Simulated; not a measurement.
**Ta2CoO6 (P4_2/mnm): further runs on one cell**

Aim: for Ta2CoO6 (P4_2/mnm) in the cell below, make these runs: band edges over the zone; levels beside the band edges.

Program: an electronic-structure code. Level of theory: DFT PBE, scalar-relativistic, plane waves, PAW. These are calculated values, not measurements.

**What is known from experiment.**

Measured properties of trirutile $\mathrm{CoTa_2O_6}$

Q: What are the cell dimensions?
A: Rietveld refinement of X-ray data from a solid-state synthesised powder at room temperature gives $a = 4.7375 \pm 0.0004$ Å, $c = 9.1764 \pm 0.0009$ Å and $V = 205.95 \pm 0.05$ Å$^3$ in $P4_2/mnm$, with $Z = 2$ [1]. Thermal expansion and zero-point motion make this volume somewhat larger than that of a static lattice.

Q: Are the refined bond lengths a good test?
A: No. The same refinement gives Co–O distances of $1.878$ Å (two) and $1.953$ Å (four), and two Ta–O distances of $2.133$ Å [1]. Octahedral $\mathrm{Co^{2+}}$–O bonds are usually near $2.1$ Å and $\mathrm{Ta^{5+}}$–O bonds near $2.0$ Å, so the oxygen positions are doubtful.

Q: How large is the band gap?
A: Diffuse reflectance of the un-nitrided powder, read from a Tauc plot as a direct gap, gives $3.22$ eV [1]. This is an optical gap: electron–hole attraction and lattice motion both place it below the quasiparticle gap of the static crystal.

Q: Which infrared bands are seen?
A: Powder in a KBr pellet absorbs at $476$, $640$ and $870$ cm$^{-1}$, assigned to Co–O stretching, Ta–O–Ta bending and Ta–O stretching respectively; nitrided samples give similar spectra [1].

Q: What does photoemission show?
A: The Co $2p_{3/2}$ peak lies at about $780.88$ eV, with C $1s$ set to $284.8$ eV. It moves very slightly on nitridation, which the source takes as a sign that $\mathrm{Co^{2+}}$ is retained [1].

Sources

[1] "Defect Engineered Room-Temperature Ferromagnetism in Quasi-Two-Dimensional Nitrided CoTa2O6" (2021, arXiv:2104.07804)

The runs below aren't set against these values.

**1. Starting point**

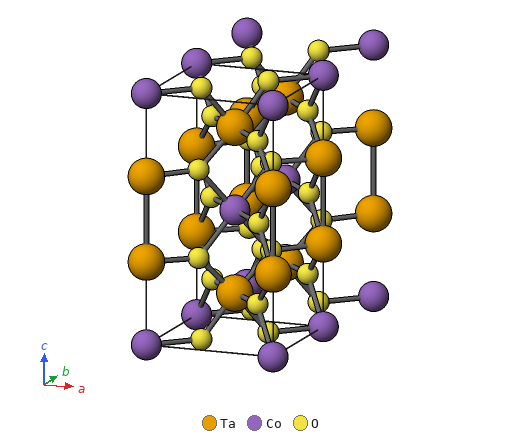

The starting structure, seen slightly off an axis (tantalum amber, cobalt purple, oxygen yellow). 1×2×1 cells are drawn. Atoms on the faces are drawn again on the opposite ones.

As a file:

```cif
data_structure
_symmetry_space_group_name_H-M 'P4_2/mnm'
_symmetry_Int_Tables_number 136
_cell_length_a 4.8027
_cell_length_b 4.8027
_cell_length_c 9.1225
_cell_angle_alpha 90.000
_cell_angle_beta 90.000
_cell_angle_gamma 90.000
_cell_volume 210.42
loop_
_atom_site_label
_atom_site_type_symbol
_atom_site_symmetry_multiplicity
_atom_site_Wyckoff_symbol
_atom_site_fract_x
_atom_site_fract_y
_atom_site_fract_z
_atom_site_occupancy
Ta1 Ta 4 e 0.00000 0.00000 0.32985 1
Co1 Co 2 a 0.00000 0.00000 0.00000 1
O1 O 4 f 0.31065 0.31065 0.00000 1
O2 O 8 j 0.29478 0.29478 0.32457 1
```

This cell comes from an earlier session at PBE: 11.690 Å³/atom at 0.01 GPa, on a 6×6×4 mesh.

**2. Band edges over the zone**

Input file input.yaml:

```yaml
crystal:
  lattice:
    - [4.8027320916, 0.0, 0.0]
    - [0.0, 4.8027320916, 0.0]
    - [0.0, 0.0, 9.1224930784]
  atoms:
    - { symbol: Ta, position: [0.0, 0.0, 0.3298545883] }
    - { symbol: Ta, position: [0.5, 0.5, 0.8298545883] }
    - { symbol: Ta, position: [0.5, 0.5, 0.1701454117] }
    - { symbol: Ta, position: [0.0, 0.0, 0.6701454117] }
    - { symbol: Co, position: [0.0, 0.0, 0.0], spin: 2.75 }
    - { symbol: Co, position: [0.5, 0.5, 0.5], spin: 2.75 }
    - { symbol: O, position: [0.3106548528, 0.3106548528, 0.0] }
    - { symbol: O, position: [0.1893451472, 0.8106548528, 0.5] }
    - { symbol: O, position: [0.6893451472, 0.6893451472, 0.0] }
    - { symbol: O, position: [0.8106548528, 0.1893451472, 0.5] }
    - { symbol: O, position: [0.2947803494, 0.2947803494, 0.3245679052] }
    - { symbol: O, position: [0.2052196506, 0.7947803494, 0.8245679052] }
    - { symbol: O, position: [0.7052196506, 0.7052196506, 0.3245679052] }
    - { symbol: O, position: [0.7947803494, 0.2052196506, 0.8245679052] }
    - { symbol: O, position: [0.7947803494, 0.2052196506, 0.1754320948] }
    - { symbol: O, position: [0.7052196506, 0.7052196506, 0.6754320948] }
    - { symbol: O, position: [0.2052196506, 0.7947803494, 0.1754320948] }
    - { symbol: O, position: [0.2947803494, 0.2947803494, 0.6754320948] }
basis:
  ecutwfc: 420
  ecutrho_ratio: 4
kpoints:
  mp_grid: { grid: [6, 6, 4] }
  band_path: { path: [VBM, CBM], npoints: 2 }
hamiltonian:
  xc: pbe
scf:
  occupations: { method: gaussian, width: 0.05 }
  lower_state_search: "off"
output:
  forces: true
  stress: true
  eigenvalues: true
  populations: true
magnetization:
  spin_polarized: true
checkpoint:
  read: start.run
  write: ck
  compress: false
  write_wavefunctions: false
  write_every: 100000
```

The run starts from a saved state of the same cell, the folder start.run.

Launch:

```console
$ dft run input.yaml --threads 4 --pin off --max-ram 10240MiB --backend cpu --events-out ev --progress --plain --runs-dir out
```

What it wrote:

```text
Warning: RAYON_NUM_THREADS=4 ignored (pool sized by the plan → 4); use --threads N
Engine: dft, x86_64-unknown-linux-gnu
Pseudopotentials: kind: paw
Pseudopotential: Ta, paw, valence charge 13, recommended cutoff 420 eV (normal), Ta.paw
Pseudopotential: Co, paw, valence charge 17, recommended cutoff 420 eV (normal), Co.paw
Pseudopotential: O, paw, valence charge 6, recommended cutoff 420 eV (normal), O.paw
Functional definition: PBE
  parameter kappa = 0.804
  parameter beta = 0.06672455060314922
  exchange = pbe_x(kappa = kappa, mu = beta*pi^2/3)
  correlation = pbe_c(beta = beta)
Crystal: 18 atoms, lattice volume = 210.422 Å³
Basis set: ecut = 420 eV, 4091 PW (Γ), exchange–correlation on 72×72×128 points (8 copies of the dense FFT grid, shifted against one another)
Bands: 100, of which v1, the nominal top of the filled ones, is band 79 counted from 1 (78 counted from 0)
Symmetry: 16 space group operations
Space group: P42/mnm (ITA 136), of the structure as read, at distance tolerance 5.9e-5 Å
Magnetic group: BNS 136.495 (UNI 1155), of the structure as read, at distance tolerance 5.9e-5 Å
k-points: 30 of 144
Non-local potential: Ta, projectors of the file, l = 0: 3, l = 1: 2, l = 2: 2, l = 3: 1
Non-local potential: Co, projectors of the file, l = 0: 3, l = 1: 2, l = 2: 3, l = 3: 1
Non-local potential: O, projectors of the file, l = 0: 2, l = 1: 2, l = 2: 1
PAW form: soft (Blöchl's): semilocal exchange-correlation on the pseudo side does not see the compensation charge
PAW one-centre angular grid: Ta, 590 points (default); XC on 64 Gauss nodes
PAW one-centre angular grid: Co, 590 points (default); XC on 64 Gauss nodes
PAW one-centre angular grid: O, 110 points (default); XC on 64 Gauss nodes
Initial density: read from a saved state, or passed on in memory by an earlier SCF of this step, an earlier step, the calling program or the single point that the run made first
Starting moments: Σ|m| = 5.5 μB on 2 of 18 sites; this step starts from the density that it was given
Initial wavefunctions: pseudopotential atomic-orbital guess
Functional: x = pbe(κ = 0.804, μ = 0.2195149727645171), c = pbe(β = 0.06672455060314922)
iter 1 solved again at ethr=3.58e-8 eV; its pass at ethr=3.10e-3 eV (dr2=5.65e-5 eV) is discarded
SCF iter   1: F=—  HF=-56803.420333 eV  |F-HF|=—  |Δ(HF+E_count)|=         —  Δρ=2.31e-7 (↑2.31e-7 ↓2.01e-7)  dr2=2.44e-10  dr2_m=7.52e-12  M=6.000 μB ∫|m|=6.101 μB  β_m=0.30  ethr=3.58e-8  ⟨swp⟩=4.1  Hψ=41133  notcnv=0
eigensolver tolerance schedule: the retry pair's looser diagonalisation over-reported the residual by 231808.23 of it (diagonalisation noise at an unbounded share of the residual, at the tolerance the schedule requests for it); recorded, not acted on — ethr = c·dr2/N_el stays at c = 1.0e-1
preconditioner: auto → Resta (q_TF=auto, 2.601 Å⁻¹)  ε∞=7.1  [insulator: Δε(μ)=0.516 eV  Ē_g=10.911 eV  σ=0.050 eV  W_gap=1.00  n_scr=54 (ndim 8)  ℏωp=26.8 eV  f_vac=0.048  D(μ)=0.00/eV (n_scr^D=0)  ε∞_Penn≈7.1]
spin=Collinear: Resta preconditioning applied to the charge; magnetization (m = ρ↑ − ρ↓) channel mixes plain (no charge-response kernel on spin).
SCF iter   2: F=-56803.420332 eV  HF=-56803.420332 eV  |F-HF|=2.11e-10  |Δ(HF+E_count)|=   9.69e-7  Δρ=2.58e-7 (↑1.62e-7 ↓2.58e-7)  dr2=2.20e-10  dr2_m=7.03e-12  M=6.000 μB ∫|m|=6.101 μB  ethr=1.00e-12  ⟨swp⟩=7.8  Hψ=20928  notcnv=0
SCF 1 converged in 2 iterations: F = -56803.420332 eV  dr2 = 2.20e-10
NSCF: frozen V_eff on 40 k-points
NSCF: frozen V_eff on 40 k-points
NSCF: frozen V_eff on 40 k-points
NSCF: frozen V_eff on 39 k-points
NSCF: frozen V_eff on 23 k-points
NSCF: frozen V_eff on 29 k-points
NSCF: frozen V_eff on 16 k-points
NSCF: frozen V_eff on 20 k-points
NSCF: frozen V_eff on 2 k-points
NSCF: frozen V_eff on 11 k-points
NSCF: frozen V_eff on 3 k-points
SCF converged after 2 iterations
Magnetization: 6.0000 μB (82.0000 up, 76.0000 down)
Absolute magnetization: 6.0988 μB (∫|ρ↑−ρ↓|, with the PAW one-centre terms)
Spin contamination: 0.0254 ħ² per cell (⟨S²⟩ above its minimum at these occupations)
Per-site moments (μB) at R_I (Å): [(0.010542102996831747, 0.8174747438498656), (0.010542102996831747, 0.817474743849866), (0.010542102996831977, 0.8174747438498657), (0.010542102996831284, 0.817474743849866), (2.4964652790758444, 0.8703730881150901), (2.496465279075843, 0.8703730881150901), (0.045159327162067366, 0.8314809964315212), (0.04515932716206691, 0.8314809964315212), (0.0451593271620674, 0.8314809964315212), (0.04515932716206713, 0.8314809964315212), (0.05171014350978925, 0.8174747438498657), (0.05171014350978934, 0.817474743849866), (0.0517101435097894, 0.8174747438498657), (0.051710143509789426, 0.817474743849866), (0.05171014350978917, 0.8174747438498656), (0.05171014350978936, 0.817474743849866), (0.05171014350978933, 0.8174747438498656), (0.051710143509789426, 0.8174747438498661)]
Free energy (F): -56803.420332 eV
Harris-Foulkes:  -56803.420332 eV  (|F-HF|=2.11e-10)
Internal energy: -56803.420332 eV  (E = F + TS)
E sigma→0 (E₀):  -56803.420332 eV
Fermi energy:    10.956788 eV
--- Per-component energies (eV) ---
  E_band       = -1563.416786
  E_kinetic    = 4431.868385
  E_local      = -14896.924306  (includes V_loc(G=0)·N_el)
  E_nonlocal   = 1561.062599
  E_hartree    = 5770.079987
  E_xc         = -2062.842586
  E_vxc        = -2336.731027  (∫ρ·V_xc dr)
  E_paw        = -38519.853063  (= ΣΔE_a)
  E_vpaw       = -1862.882951  (= ΣTr[D̂ρ^β])
  E_aug_tail   = 0.029532  (compensation charges beyond the density's cutoff)
  E_ewald      = -13086.840881
  E_smearing   = -0.000000  (= −TS)
  E_closure    = 0.000000  (closes the sum)
  Σ components = -56803.420332   (vs F -56803.420332, Δ=0.00e0)
--- Forces (eV/Å), atoms counted from 1 ---
  atom   1  Ta    -0.00000000     0.00000000    -0.00109100
  atom   2  Ta    -0.00000000    -0.00000000    -0.00109100
  atom   3  Ta    -0.00000000    -0.00000000     0.00109100
  atom   4  Ta    -0.00000000     0.00000000     0.00109100
  atom   5  Co     0.00000000    -0.00000000     0.00000000
  atom   6  Co     0.00000000     0.00000000     0.00000000
  atom   7  O      0.00100635     0.00100635     0.00000000
  atom   8  O     -0.00100635     0.00100635     0.00000000
  atom   9  O     -0.00100635    -0.00100635     0.00000000
  atom  10  O      0.00100635    -0.00100635     0.00000000
  atom  11  O     -0.00027996    -0.00027996     0.00108339
  atom  12  O      0.00027996    -0.00027996     0.00108339
  atom  13  O      0.00027996     0.00027996     0.00108339
  atom  14  O     -0.00027996     0.00027996     0.00108339
  atom  15  O     -0.00027996     0.00027996    -0.00108339
  atom  16  O      0.00027996     0.00027996    -0.00108339
  atom  17  O      0.00027996    -0.00027996    -0.00108339
  atom  18  O     -0.00027996    -0.00027996    -0.00108339
  max |Σ_I F_I| component: 6.07e-18 eV/Å
--- Stress (GPa, compression-positive) ---
        0.013579       0.000000       0.000000
        0.000000       0.013579       0.000000
        0.000000       0.000000      -0.011804
  P = ⅓ Tr σ = 0.0051 GPa (0.051 kbar)
--- Band table (eV; the first three rows and the last of 60) ---
  k-point 0 ↑: bands = ["-85.9054", "-85.9053", "-58.3259", "-58.3221", "-58.3156", "-58.3118", "-49.4862", "-49.4862", "-49.3357", "-49.3357", "-48.6973", "-48.6973", "-25.1120", "-25.0906", "-24.9135", "-24.9135", "-24.8763", "-24.8763", "-24.8368", "-24.8122", "-24.8013", "-24.8013", "-24.7598", "-24.7598", "-8.8462", "-8.1854", "-7.8817", "-7.6249", "-7.6249", "-7.6160", "-7.5967", "-7.1782", "-7.1782", "-7.1051", "-6.8943", "-6.8943", "3.0436", "3.6840", "3.9899", "4.1841", "4.3819", "4.8297", "4.9407", "4.9932", "4.9932", "5.0642", "5.0642", "5.0706", "5.1515", "5.4321", "5.5904", "5.5904", "5.8394", "5.9505", "5.9909", "6.6406", "6.6406", "6.9487", "6.9487", "7.1441", "7.1441", "7.4237", "7.5253", "7.7412", "7.7412", "7.7806", "7.7806", "8.1849", "8.3849", "8.5073", "8.6114", "8.6407", "8.6407", "8.8176", "8.8476", "8.9872", "9.2809", "9.2809", "9.3042", "9.4511", "10.0733", "10.0733", "12.3569", "12.8267", "13.2299", "13.2822", "13.6000", "13.7852", "13.8741", "13.8741", "14.0373", "14.0373", "14.9650", "15.1649", "15.3855", "16.7831", "17.4606", "17.5717", "18.2557", "18.4509"]
  k-point 1 ↑: bands = ["-85.9054", "-85.9053", "-58.3255", "-58.3229", "-58.3148", "-58.3122", "-49.4862", "-49.4862", "-49.3357", "-49.3357", "-48.6973", "-48.6973", "-25.1088", "-25.0937", "-24.9103", "-24.9103", "-24.8821", "-24.8821", "-24.8333", "-24.8158", "-24.7959", "-24.7959", "-24.7626", "-24.7626", "-8.7813", "-8.3520", "-7.8170", "-7.6495", "-7.6216", "-7.6216", "-7.4800", "-7.1890", "-7.1890", "-7.1500", "-6.8866", "-6.8866", "3.1480", "3.6949", "3.9212", "3.9398", "4.4512", "4.7756", "4.9033", "4.9033", "4.9468", "4.9684", "5.0845", "5.2266", "5.2266", "5.5172", "5.5491", "5.5491", "5.7992", "6.2819", "6.3822", "6.3822", "6.4660", "6.9990", "6.9990", "7.2189", "7.3065", "7.5362", "7.5362", "7.5695", "7.5695", "7.8610", "7.8610", "8.0383", "8.2003", "8.3419", "8.4560", "8.4560", "8.8334", "8.8613", "8.8643", "9.1420", "9.2564", "9.3838", "9.3838", "9.4214", "10.0280", "10.0280", "12.4799", "12.9217", "13.1261", "13.2016", "13.6097", "13.7484", "13.8409", "13.8409", "14.0752", "14.0752", "15.0519", "15.3412", "15.4298", "16.7282", "17.0115", "17.4007", "18.4662", "18.4662"]
  k-point 2 ↑: bands = ["-85.9054", "-85.9054", "-58.3244", "-58.3244", "-58.3133", "-58.3133", "-49.4862", "-49.4862", "-49.3357", "-49.3357", "-48.6973", "-48.6973", "-25.1012", "-25.1012", "-24.9053", "-24.9053", "-24.8893", "-24.8893", "-24.8246", "-24.8246", "-24.7898", "-24.7898", "-24.7664", "-24.7664", "-8.6006", "-8.6006", "-7.7290", "-7.7290", "-7.6181", "-7.6181", "-7.2847", "-7.2847", "-7.1994", "-7.1994", "-6.8794", "-6.8794", "3.4369", "3.4369", "3.8474", "3.8474", "4.6518", "4.6518", "4.7823", "4.7823", "4.8675", "4.8675", "5.3326", "5.3326", "5.3428", "5.3428", "5.5319", "5.5319", "6.1554", "6.1554", "6.4081", "6.4081", "6.8120", "6.8120", "7.2341", "7.2341", "7.3300", "7.3300", "7.4059", "7.4059", "7.8877", "7.8877", "7.9756", "7.9756", "8.1138", "8.1138", "8.2470", "8.2470", "8.8591", "8.8591", "9.1099", "9.1099", "9.3201", "9.3201", "9.4804", "9.4804", "9.9719", "9.9719", "12.7883", "12.7883", "13.0975", "13.0975", "13.6626", "13.6626", "13.8169", "13.8169", "14.1040", "14.1040", "15.2159", "15.2159", "16.0784", "16.0784", "17.0733", "17.0733", "18.4840", "18.4840"]
  k-point 29 ↓: bands = ["-82.7472", "-82.7472", "-58.3137", "-58.3137", "-58.3034", "-58.3034", "-46.1710", "-46.1710", "-46.1701", "-46.1701", "-45.9191", "-45.9191", "-25.0759", "-25.0759", "-24.9040", "-24.9040", "-24.8840", "-24.8840", "-24.8022", "-24.8022", "-24.7725", "-24.7725", "-24.7533", "-24.7533", "-8.1396", "-8.1396", "-7.8694", "-7.8694", "-7.5993", "-7.5993", "-7.1918", "-7.1918", "-7.1335", "-7.1335", "-6.8722", "-6.8722", "3.5599", "3.5599", "4.0610", "4.0610", "4.5935", "4.5935", "4.6284", "4.6284", "4.9909", "4.9909", "5.2654", "5.2654", "5.9183", "5.9183", "6.5273", "6.5273", "6.7690", "6.7690", "6.9345", "6.9345", "7.3429", "7.3429", "7.3490", "7.3490", "7.5014", "7.5014", "7.6692", "7.6692", "7.8097", "7.8097", "8.0003", "8.0003", "8.3120", "8.3120", "8.6505", "8.6505", "10.3455", "10.3455", "10.5818", "10.5818", "11.4404", "11.4404", "11.9758", "11.9758", "12.3629", "12.3629", "13.5431", "13.5431", "13.6184", "13.6184", "13.6922", "13.6922", "14.0384", "14.0384", "14.0740", "14.0740", "14.4235", "14.4235", "17.0682", "17.0682", "18.0580", "18.0580", "18.1337", "18.1337"]
--- Löwdin populations: 18 sites ---
  site symbol       q [e]    m [muB]
     0     Ta     11.2739     0.0238
     1     Ta     11.2739     0.0238
     2     Ta     11.2739     0.0238
     3     Ta     11.2739     0.0238
     4     Co     15.7512     2.5722
     5     Co     15.7512     2.5722
     6      O      6.7289     0.0565
     7      O      6.7289     0.0565
     8      O      6.7289     0.0565
     9      O      6.7289     0.0565
    10      O      6.7224     0.0656
    11      O      6.7224     0.0656
    12      O      6.7224     0.0656
    13      O      6.7224     0.0656
    14      O      6.7224     0.0656
    15      O      6.7224     0.0656
    16      O      6.7224     0.0656
    17      O      6.7224     0.0656
  spilling = 0.004475 (of n_electrons = 158.000000)
```

Wall time 55 s (4 threads of Intel Xeon Platinum 8488C (Sapphire Rapids), shared host); peak memory 1.7 GiB.

Read off: volume 11.690 Å³/atom, pressure 0.01 GPa, gap on the mesh 0.52 eV, moments in the atoms' spheres Co 2.50; O 0.05 μB.

(Part 1 of 2 ends here.)
